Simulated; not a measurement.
# Absorption coefficient of TiO₂

Anatase (TiO₂), space group I4₁/amd (No. 141), with a = 3.784 Å and c = 9.515 Å. The run used PBE, for independent particles, on a mesh of 8 × 8 × 8 k-points, with Gaussian lines of 0.17 eV full width. The curve follows from the dielectric function for the field across the optic axis.

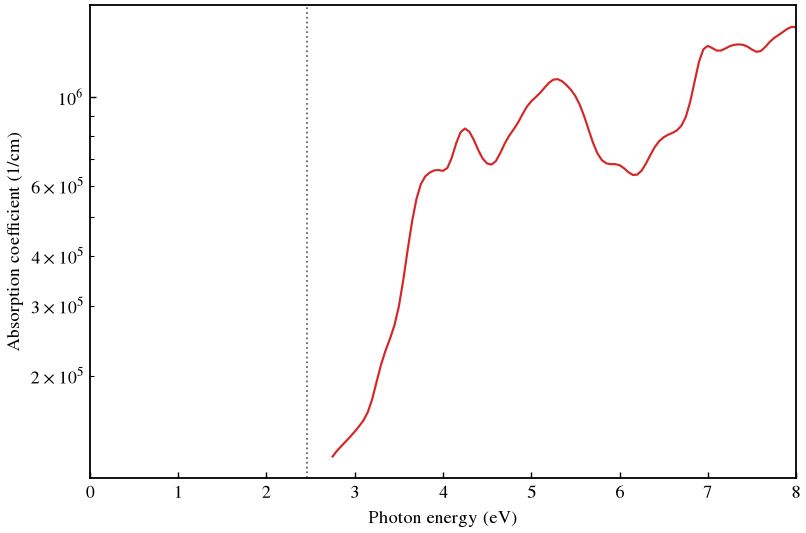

The dotted line marks the smallest vertical gap on the mesh, 2.46 eV. The absorption curve is drawn from 2.7 eV on, since nearer the gap the width of the lines shapes it. At 3.5 eV the coefficient is 300000 per cm, so the intensity falls to 1/e within 33.5 nm.

Small bumps, above all near the onset, can be left over from the k-mesh. The attraction between electron and hole is left out; it would move strength to lower energies. Local fields are left out too. The smallest gap of all, 2.12 eV on the mesh, is indirect; the weak absorption that sets in there needs phonons and is missing here. PBE as a rule gives too small gaps, so direct absorption probably starts at a higher energy in the real crystal.

Values given without a source come from calculations.

Run time: 30 s on 4 threads of Arm Neoverse V1, shared host (SCF and optical response, PBE, TiO2, 6 atoms, k-mesh 9×9×9, cutoff 420 eV, dense mesh 8×8×8).
